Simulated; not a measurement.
# Band structures of CsSnBr₃ and CsPbBr₃

CsSnBr₃ and CsPbBr₃ in one structure type (Pm3̄m), both computed with PBE and spin–orbit coupling. They differ in one element alone, Sn and Pb, which stand in one column of the periodic table. Each panel has its zero at its own valence-band top.

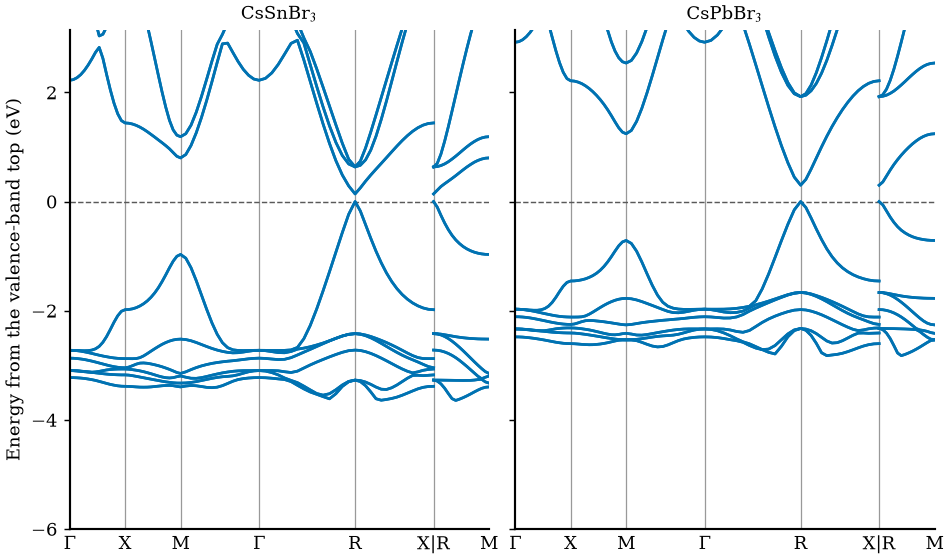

```
compound  a (Å)  gap on the path (eV)    kind  valence top  conduction bottom
 CsSnBr₃   5.84                  0.14  direct            R                  R
 CsPbBr₃   5.87                  0.30  direct            R                  R
```

From CsSnBr₃ to CsPbBr₃ the gap rises, from 0.14 to 0.30 eV. Both gaps are direct on this path. Spin–orbit coupling is included.

Wall times of the underlying runs (SCF, bands and DOS, PBE, spin-orbit, 5 atoms, k-mesh 4×4×4, cutoff 420 eV, dense mesh 8×8×8), all on 2 threads of Arm Neoverse V2, shared host:

| formula | wall time |
| --- | --- |
| CsSnBr3 | 4.5 min |
| CsPbBr3 | 4.6 min |
